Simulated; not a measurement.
# SiH$_{4}$SO$_{3}$: geometry relaxation

System: SiH$_{4}$SO$_{3}$.
Method: RKS PBE0-D4/def2-SVP.

The input holds or restrains some coordinates. Figures and captions count atoms from 1; the log counts them from 0 in places.

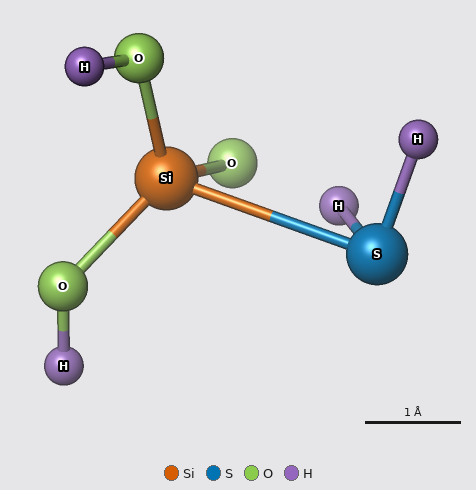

The structure as given in the input (ball-and-stick view, seen at a tilt). Bond lengths as drawn: H–O 0.95 to 0.96 Å, H–S 1.32 to 1.64 Å, O–Si 1.56 to 1.61 Å and S–Si 2.43 Å.

## Summary

```csv
quantity,value
outcome,converged under the restraints of the input
total energy,−24898.0441 eV
mean-field energy,−24897.8604 eV
dispersion energy,−0.1837 eV
SCF solution under orbital rotations,stable
"largest force (length of the vector) at the end, held atoms and coordinates included",2.097 eV/Å
dipole moment,2.47 D
hardware,"4 threads of Arm Neoverse V2, 23 GiB of memory available, shared host"
wall time,10 s (CPU time 35 s)
peak memory,0.21 GiB
```

## Input
```yaml
crystal:
  periodic: [false, false, false]
  atoms:
    - {symbol: Si, position_ang: [-0.404100, -0.325400, -0.086700]}
    - {symbol: S, position_ang: [1.457100, 0.957500, 0.809800]}
    - {symbol: O, position_ang: [0.126700, -1.362200, 0.949200]}
    - {symbol: H, position_ang: [1.074300, -0.552800, 1.316800]}
    - {symbol: O, position_ang: [-1.765700, 0.523700, 0.078600]}
    - {symbol: O, position_ang: [-0.117500, -0.492400, -1.655300]}
    - {symbol: H, position_ang: [2.319400, 0.476100, -0.073300]}
    - {symbol: H, position_ang: [-2.102100, 0.727900, 0.947800]}
    - {symbol: H, position_ang: [-0.588200, 0.047700, -2.287000]}
basis:
  gaussian: {orbitals: def2-SVP}
hamiltonian: {xc: pbe0, dispersion: d4}
relax: {f_tol: 0.04, max_steps: 150, escape_saddle: false, constraints: [{distance: [1, 3]}, {distance: [0, 1]}, {distance: [2, 3]}]}
```

Command:
```bash
dft run in.yaml --threads 4 --pin off --events-out ev --progress --plain --max-ram 9574MiB
```

## What the program printed
```
Functional definition: PBE0
  name "PBE0"
  cite "Adamo & Barone, J. Chem. Phys. 110, 6158 (1999) doi:10.1063/1.478522"
  cite "Perdew, Burke & Ernzerhof, Phys. Rev. Lett. 77, 3865 (1996) doi:10.1103/PhysRevLett.77.3865"
  parent pbe
  parameter a = 0.25
  parameter kappa = 0.804
  parameter beta = 0.06672455060314922
  exchange = (1 - a)*pbe_x(kappa = kappa, mu = beta*pi^2/3) + a*exact_x
  correlation = pbe_c(beta = beta)
985 factors; integrals over basis functions are off by at most 3.3e-4 eV
mean field evaluation 1: about -24887.3419 eV, gradient 7.8e1 eV
mean field evaluation 2: about -24868.6931 eV, gradient 1.2e2 eV
mean field evaluation 4: about -24897.6436 eV, gradient 6.0e0 eV
mean field evaluation 8: about -24897.7065 eV, gradient 7.8e-2 eV
mean field -24897.70656411 eV, -914.9738399595 hartree, gradient 7.0e-5 eV, S^2 0.000000; 0 other end points of the search recorded, 0 dependent functions left out
the calculation of the forces begins
reference -24897.70658697 eV, -914.9738407996 hartree; 29, 29 occupied and 69, 69 virtual orbitals, 985 factors
relax step   1: F+E_penalty+E_count = -24897.89650077 eV  Δ(F+E_penalty+E_count) = +0.000e0 eV  max|allowed force component| = 1.489e0 eV/Å  Δτ_max = 0.0000 Å  (25 SCF iters, accepted)
  distance S 1 - H 3 held at 1.638472 Å   reaction = -8.2319e-1 eV/Å
  distance Si 0 - S 1 held at 2.431792 Å   reaction = +1.0384e0 eV/Å
  distance O 2 - H 3 held at 1.299309 Å   reaction = +9.6677e-1 eV/Å
these checks for a lower state are left out or cut short: starts, cluster_reference, orbital_swaps, neighbouring_geometries, increment
985 factors; integrals over basis functions are off by at most 3.4e-4 eV
mean field evaluation 16: about -24897.5507 eV, gradient 9.4e0 eV
mean field -24897.80001343 eV, -914.9772741586 hartree, gradient 1.3e-5 eV, S^2 0.000000; 0 other end points of the search recorded, 0 dependent functions left out
the calculation of the forces begins
reference -24897.80003569 eV, -914.9772749766 hartree; 29, 29 occupied and 69, 69 virtual orbitals, 985 factors
relax step   2: F+E_penalty+E_count = -24897.98514627 eV  Δ(F+E_penalty+E_count) = -8.865e-2 eV  max|allowed force component| = 5.643e-1 eV/Å  Δτ_max = 0.1984 Å  (29 SCF iters, accepted)
  distance S 1 - H 3 held at 1.638472 Å   reaction = -9.3218e-1 eV/Å
  distance Si 0 - S 1 held at 2.431792 Å   reaction = +9.6960e-1 eV/Å
  distance O 2 - H 3 held at 1.299309 Å   reaction = +1.2430e0 eV/Å
these checks for a lower state are left out or cut short: starts, cluster_reference, orbital_swaps, neighbouring_geometries, increment
985 factors; integrals over basis functions are off by at most 3.4e-4 eV
mean field -24897.84231190 eV, -914.9788285985 hartree, gradient 2.4e-5 eV, S^2 0.000000; 0 other end points of the search recorded, 0 dependent functions left out
the calculation of the forces begins
reference -24897.84233439 eV, -914.9788294253 hartree; 29, 29 occupied and 69, 69 virtual orbitals, 985 factors
relax step   3: F+E_penalty+E_count = -24898.02583345 eV  Δ(F+E_penalty+E_count) = -4.069e-2 eV  max|allowed force component| = 4.578e-1 eV/Å  Δτ_max = 0.1949 Å  (28 SCF iters, accepted)
  distance S 1 - H 3 held at 1.638472 Å   reaction = -8.8858e-1 eV/Å
  distance Si 0 - S 1 held at 2.431792 Å   reaction = +7.7155e-1 eV/Å
  distance O 2 - H 3 held at 1.299309 Å   reaction = +1.3309e0 eV/Å
these checks for a lower state are left out or cut short: starts, cluster_reference, orbital_swaps, neighbouring_geometries, increment
985 factors; integrals over basis functions are off by at most 3.4e-4 eV
mean field evaluation 32: about -24897.8422 eV, gradient 5.0e-2 eV
mean field -24897.84216625 eV, -914.9788232460 hartree, gradient 3.8e-5 eV, S^2 0.000000; 0 other end points of the search recorded, 0 dependent functions left out
the calculation of the forces begins
reference -24897.84218871 eV, -914.9788240716 hartree; 29, 29 occupied and 69, 69 virtual orbitals, 985 factors
relax step   4: F+E_penalty+E_count = -24898.02608760 eV  Δ(F+E_penalty+E_count) = -2.542e-4 eV  max|allowed force component| = 4.633e-1 eV/Å  Δτ_max = 0.0507 Å  (26 SCF iters, accepted)
  distance S 1 - H 3 held at 1.638472 Å   reaction = -8.3398e-1 eV/Å
  distance Si 0 - S 1 held at 2.431792 Å   reaction = +7.4931e-1 eV/Å
  distance O 2 - H 3 held at 1.299309 Å   reaction = +1.3967e0 eV/Å
these checks for a lower state are left out or cut short: starts, cluster_reference, orbital_swaps, neighbouring_geometries, increment
985 factors; integrals over basis functions are off by at most 3.4e-4 eV
mean field -24897.85497124 eV, -914.9792938210 hartree, gradient 3.3e-5 eV, S^2 0.000000; 0 other end points of the search recorded, 0 dependent functions left out
the calculation of the forces begins
reference -24897.85499370 eV, -914.9792946461 hartree; 29, 29 occupied and 69, 69 virtual orbitals, 985 factors
relax step   5: F+E_penalty+E_count = -24898.03884473 eV  Δ(F+E_penalty+E_count) = -1.276e-2 eV  max|allowed force component| = 1.046e-1 eV/Å  Δτ_max = 0.0445 Å  (26 SCF iters, accepted)
  distance S 1 - H 3 held at 1.638472 Å   reaction = -8.6751e-1 eV/Å
  distance Si 0 - S 1 held at 2.431792 Å   reaction = +8.0541e-1 eV/Å
  distance O 2 - H 3 held at 1.299309 Å   reaction = +1.3586e0 eV/Å
these checks for a lower state are left out or cut short: starts, cluster_reference, orbital_swaps, neighbouring_geometries, increment
985 factors; integrals over basis functions are off by at most 3.5e-4 eV
mean field -24897.85597890 eV, -914.9793308516 hartree, gradient 4.4e-5 eV, S^2 0.000000; 0 other end points of the search recorded, 0 dependent functions left out
the calculation of the forces begins
reference -24897.85600130 eV, -914.9793316748 hartree; 29, 29 occupied and 69, 69 virtual orbitals, 985 factors
relax step   6: F+E_penalty+E_count = -24898.03966047 eV  Δ(F+E_penalty+E_count) = -8.157e-4 eV  max|allowed force component| = 2.020e-1 eV/Å  Δτ_max = 0.0636 Å  (25 SCF iters, accepted)
  distance S 1 - H 3 held at 1.638472 Å   reaction = -8.6096e-1 eV/Å
  distance Si 0 - S 1 held at 2.431792 Å   reaction = +8.3383e-1 eV/Å
  distance O 2 - H 3 held at 1.299309 Å   reaction = +1.3953e0 eV/Å
these checks for a lower state are left out or cut short: starts, cluster_reference, orbital_swaps, neighbouring_geometries, increment
985 factors; integrals over basis functions are off by at most 3.4e-4 eV
mean field -24897.85791118 eV, -914.9794018617 hartree, gradient 4.5e-5 eV, S^2 0.000000; 0 other end points of the search recorded, 0 dependent functions left out
the calculation of the forces begins
reference -24897.85793344 eV, -914.9794026796 hartree; 29, 29 occupied and 69, 69 virtual orbitals, 985 factors
relax step   7: F+E_penalty+E_count = -24898.04139502 eV  Δ(F+E_penalty+E_count) = -1.735e-3 eV  max|allowed force component| = 2.055e-1 eV/Å  Δτ_max = 0.0446 Å  (25 SCF iters, accepted)
  distance S 1 - H 3 held at 1.638472 Å   reaction = -8.3912e-1 eV/Å
  distance Si 0 - S 1 held at 2.431792 Å   reaction = +7.9075e-1 eV/Å
  distance O 2 - H 3 held at 1.299309 Å   reaction = +1.3297e0 eV/Å
these checks for a lower state are left out or cut short: starts, cluster_reference, orbital_swaps, neighbouring_geometries, increment
985 factors; integrals over basis functions are off by at most 3.4e-4 eV
mean field -24897.86033708 eV, -914.9794910117 hartree, gradient 3.5e-5 eV, S^2 0.000000; 0 other end points of the search recorded, 0 dependent functions left out
the calculation of the forces begins
reference -24897.86035939 eV, -914.9794918318 hartree; 29, 29 occupied and 69, 69 virtual orbitals, 985 factors
relax step   8: F+E_penalty+E_count = -24898.04396471 eV  Δ(F+E_penalty+E_count) = -2.570e-3 eV  max|allowed force component| = 5.094e-2 eV/Å  Δτ_max = 0.0239 Å  (25 SCF iters, accepted)
  distance S 1 - H 3 held at 1.638472 Å   reaction = -8.6160e-1 eV/Å
  distance Si 0 - S 1 held at 2.431792 Å   reaction = +8.2467e-1 eV/Å
  distance O 2 - H 3 held at 1.299309 Å   reaction = +1.3559e0 eV/Å
these checks for a lower state are left out or cut short: starts, cluster_reference, orbital_swaps, neighbouring_geometries, increment
985 factors; integrals over basis functions are off by at most 3.4e-4 eV
mean field -24897.86039832 eV, -914.9794932623 hartree, gradient 3.6e-5 eV, S^2 0.000000; 0 other end points of the search recorded, 0 dependent functions left out
the calculation of the forces begins
reference -24897.86042064 eV, -914.9794940825 hartree; 29, 29 occupied and 69, 69 virtual orbitals, 985 factors
relax step   9: F+E_penalty+E_count = -24898.04406908 eV  Δ(F+E_penalty+E_count) = -1.044e-4 eV  max|allowed force component| = 1.558e-2 eV/Å  Δτ_max = 0.0150 Å  (25 SCF iters, accepted)
  distance S 1 - H 3 held at 1.638472 Å   reaction = -8.6268e-1 eV/Å
  distance Si 0 - S 1 held at 2.431792 Å   reaction = +8.1478e-1 eV/Å
  distance O 2 - H 3 held at 1.299309 Å   reaction = +1.3678e0 eV/Å
985 factors; integrals over basis functions are off by at most 3.4e-4 eV
mean field evaluation 64: about -24897.0443 eV, gradient 2.0e1 eV
```

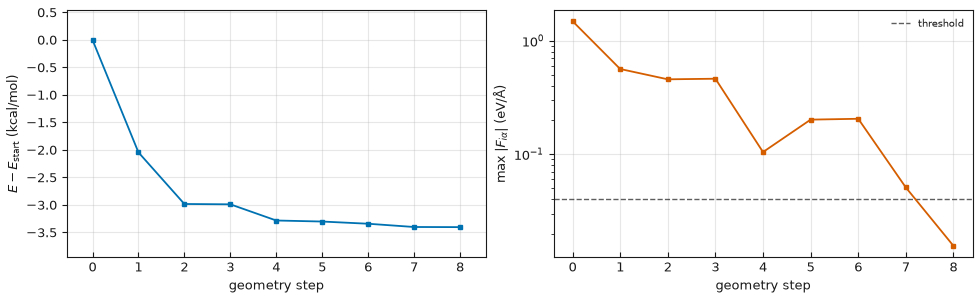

Progress of the restrained relaxation, step by step (the first geometry is step 0 here and step 1 in the log).

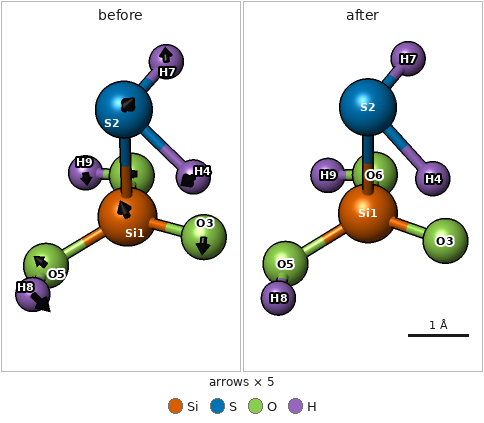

Before (left) and after (right) the restrained relaxation, at one scale (ball-and-stick view, seen at a tilt). The black arrows give the displacements, magnified 5 times. H8 moves most after the best rigid fit: 0.090 Å. By element the largest moves are H 0.090 Å, S 0.076 Å, Si 0.071 Å, O 0.065 Å. Distances before and after: Si1–O3 1.559 → 1.595 Å, Si1–O6 1.603 → 1.632 Å, S2–H7 1.325 → 1.352 Å, Si1–O5 1.613 → 1.638 Å. Among the angles that change: Si1–O5–H8 120.2° → 116.4°, Si1–S2–H4 56.6° → 53.2°, Si1–O6–H9 120.0° → 116.8°. After 8 geometry steps the energy has fallen by 3.40 kcal/mol. Largest force component left free by the constraints: 1.5 eV/Å at the start, 0.016 eV/Å at the end. (Atoms are counted from 1 in the order of the input.)

```
mean field -24897.86039832 eV, -914.9794932623 hartree, gradient 3.6e-5 eV, S^2 0.000000; 1 other end points of the search recorded, 0 dependent functions left out
the calculation of the forces begins
reference -24897.86042064 eV, -914.9794940825 hartree; 29, 29 occupied and 69, 69 virtual orbitals, 985 factors
Total energy: -24898.04409139 eV, -914.9862438583 hartree
Atom 0 at    -0.361885    -0.269910    -0.076409 Å, force     0.645404     0.396031     0.306870 eV/Å
Atom 1 at     1.521747     0.958588     0.848973 Å, force    -0.364195     0.378812    -0.538818 eV/Å
Atom 2 at     0.074309    -1.380379     0.982262 Å, force     0.991458     0.886178     0.307582 eV/Å
Atom 3 at     1.018587    -0.539534     1.281466 Å, force    -1.265882    -1.669703    -0.089784 eV/Å
Atom 4 at    -1.757516     0.575752     0.068180 Å, force    -0.002000     0.002973    -0.000507 eV/Å
Atom 5 at    -0.097297    -0.504369    -1.669859 Å, force     0.005825     0.002723     0.004727 eV/Å
Atom 6 at     2.356010     0.497302    -0.109258 Å, force    -0.001845    -0.001238    -0.004259 eV/Å
Atom 7 at    -2.128104     0.641801     0.954242 Å, force    -0.008389     0.004338     0.003695 eV/Å
Atom 8 at    -0.625950     0.020849    -2.279697 Å, force    -0.000377    -0.000115     0.010493 eV/Å
Dipole moment:    -0.223852     0.400857    -0.231731 e Å
```

## Trajectory as extended XYZ (Å, eV, eV/Å), 9 frames, from step=1 to step=9
```
9
Properties=species:S:1:pos:R:3:forces:R:3 step=1 energy=-24897.89650
Si   -0.4041   -0.3254   -0.0867    1.1877   1.4302   0.3918
S     1.4571    0.9575    0.8098   -0.4421   0.8079   0.2630
O     0.1267   -1.3622    0.9492    1.0066  -0.8871   1.3968
H     1.0743   -0.5528    1.3168   -1.4654  -1.0690  -0.5764
O    -1.7657    0.5237    0.0786   -0.6433   0.2505  -0.3294
O    -0.1175   -0.4924   -1.6553    0.2414  -0.5200  -0.7792
H     2.3194    0.4761   -0.0733    0.4438  -0.2237  -0.5663
H    -2.1021    0.7279    0.9478   -0.1203   0.0178   0.3831
H    -0.5882    0.0477   -2.2870   -0.2084   0.1934  -0.1833
9
Properties=species:S:1:pos:R:3:forces:R:3 step=2 energy=-24897.98515
Si   -0.3475   -0.3002   -0.0620    0.4016   0.9049   0.4585
S     1.5030    0.9510    0.8991   -0.1189   0.1972  -1.1112
O     0.0962   -1.4066    0.9689    1.1661   0.2451   0.8500
H     1.0215   -0.5604    1.3096   -1.1715  -1.6321  -0.2658
O    -1.7256    0.5459    0.0744   -0.5052   0.2592  -0.0509
O    -0.0903   -0.5149   -1.6426    0.3015  -0.1683  -0.4941
H     2.1846    0.5199   -0.2121   -0.0351   0.1802   0.5386
H    -2.0972    0.7217    0.9428    0.0443  -0.0445   0.0515
H    -0.5447    0.0436   -2.2782   -0.0830   0.0584   0.0232
9
Properties=species:S:1:pos:R:3:forces:R:3 step=3 energy=-24898.02583
Si   -0.3735   -0.2886   -0.0574    0.6010   0.5410   0.1656
S     1.5095    0.9569    0.8462    0.0422   0.2021  -0.9147
O     0.0912   -1.4019    0.9773    1.0044   0.7786   0.4803
H     1.0244   -0.5482    1.2749   -1.1934  -1.6912  -0.0981
O    -1.7779    0.5342    0.0780   -0.1036   0.1285  -0.0152
O    -0.1077   -0.5041   -1.6472    0.1140  -0.1251  -0.1858
H     2.3646    0.5092   -0.1380   -0.4500   0.1955   0.4578
H    -2.1486    0.7029    0.9488    0.0424  -0.0592   0.0438
H    -0.5820    0.0396   -2.2828   -0.0569   0.0299   0.0664
9
Properties=species:S:1:pos:R:3:forces:R:3 step=4 energy=-24898.02609
Si   -0.3634   -0.2690   -0.0570    0.3719   0.5096   0.4275
S     1.5287    0.9528    0.8599   -0.0278   0.1677  -0.9486
O     0.0820   -1.3798    1.0001    1.0678   0.8319   0.1405
H     1.0616   -0.5663    1.2583   -1.4226  -1.5901   0.0281
O    -1.7783    0.5558    0.0792    0.1934  -0.0414  -0.2145
O    -0.0911   -0.4924   -1.6513    0.0366  -0.0339   0.0090
H     2.3481    0.4954   -0.1410   -0.2910   0.2248   0.3501
H    -2.1911    0.6775    0.9379    0.0877  -0.0711   0.1051
H    -0.5966    0.0263   -2.2861   -0.0159   0.0025   0.1028
9
Properties=species:S:1:pos:R:3:forces:R:3 step=5 energy=-24898.03884
Si   -0.3659   -0.2833   -0.0628    0.5659   0.4937   0.3262
S     1.5165    0.9534    0.8543   -0.2752   0.3371  -0.6293
O     0.0882   -1.3964    0.9832    1.0065   0.8375   0.3227
H     1.0347   -0.5553    1.2743   -1.2713  -1.6643  -0.0852
O    -1.7661    0.5509    0.0777   -0.0503   0.0622  -0.0753
O    -0.1000   -0.5040   -1.6553    0.0814  -0.0828  -0.0624
H     2.3359    0.5119   -0.1333   -0.0793   0.0503   0.1046
H    -2.1506    0.6933    0.9475    0.0654  -0.0604   0.0387
H    -0.5928    0.0297   -2.2859   -0.0431   0.0267   0.0600
9
Properties=species:S:1:pos:R:3:forces:R:3 step=6 energy=-24898.03966
Si   -0.3573   -0.2599   -0.0770    0.6335   0.3542   0.4197
S     1.5303    0.9679    0.8414   -0.3874   0.3616  -0.5371
O     0.0827   -1.3737    0.9766    1.0192   0.9145   0.3299
H     1.0128   -0.5213    1.2876   -1.2426  -1.7124  -0.0889
O    -1.7662    0.5539    0.0795   -0.0179   0.1144  -0.2020
O    -0.0844   -0.4738   -1.6678    0.1050  -0.1308  -0.0268
H     2.3462    0.4551   -0.1065    0.0137   0.0280  -0.0064
H    -2.1383    0.6394    0.9596   -0.0363  -0.0209   0.1535
H    -0.6260    0.0125   -2.2935   -0.0871   0.0914  -0.0420
9
Properties=species:S:1:pos:R:3:forces:R:3 step=7 energy=-24898.04140
Si   -0.3642   -0.2692   -0.0633    0.6481   0.4629   0.0895
S     1.5301    0.9563    0.8441   -0.3682   0.3520  -0.5273
O     0.0777   -1.3796    0.9911    0.9394   0.8576   0.3286
H     1.0300   -0.5429    1.2763   -1.2571  -1.6267  -0.0514
O    -1.7558    0.5919    0.0584    0.0614  -0.0999   0.0903
O    -0.1016   -0.5103   -1.6587    0.0199   0.0182   0.0540
H     2.3532    0.4936   -0.1235   -0.0083   0.0059  -0.0038
H    -2.1512    0.6237    0.9356   -0.0346   0.0456   0.0211
H    -0.6182    0.0367   -2.2601   -0.0006  -0.0157  -0.0010
9
Properties=species:S:1:pos:R:3:forces:R:3 step=8 energy=-24898.04397
Si   -0.3609   -0.2676   -0.0736    0.6401   0.4208   0.3068
S     1.5276    0.9583    0.8453   -0.3837   0.3772  -0.5272
O     0.0751   -1.3786    0.9846    0.9717   0.8944   0.3063
H     1.0176   -0.5358    1.2838   -1.2448  -1.6708  -0.0893
O    -1.7566    0.5794    0.0694   -0.0159  -0.0118   0.0487
O    -0.0907   -0.4975   -1.6668   -0.0111  -0.0013  -0.0081
H     2.3513    0.4876   -0.1170    0.0100  -0.0037  -0.0061
H    -2.1397    0.6325    0.9522    0.0268  -0.0002  -0.0509
H    -0.6239    0.0218   -2.2780    0.0068  -0.0046   0.0198
9
Properties=species:S:1:pos:R:3:forces:R:3 step=9 energy=-24898.04407
Si   -0.3619   -0.2699   -0.0764    0.6454   0.3960   0.3069
S     1.5217    0.9586    0.8490   -0.3642   0.3788  -0.5388
O     0.0743   -1.3804    0.9823    0.9915   0.8862   0.3076
H     1.0186   -0.5395    1.2815   -1.2659  -1.6697  -0.0898
O    -1.7575    0.5758    0.0682   -0.0020   0.0030  -0.0005
O    -0.0973   -0.5044   -1.6699    0.0058   0.0027   0.0047
H     2.3560    0.4973   -0.1093   -0.0018  -0.0012  -0.0043
H    -2.1281    0.6418    0.9542   -0.0084   0.0043   0.0037
H    -0.6260    0.0208   -2.2797   -0.0004  -0.0001   0.0105
```

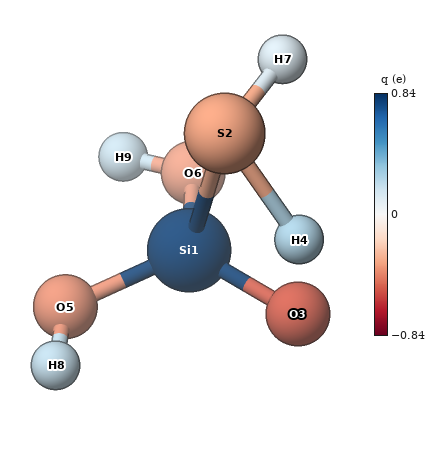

Mulliken charges, as the colour of each atom (ball-and-stick view, seen at a tilt; atoms are numbered from 1 in the order of the input). By element: Si +0.80, S −0.33, O −0.51 to −0.38 and H +0.12 to +0.26 e.
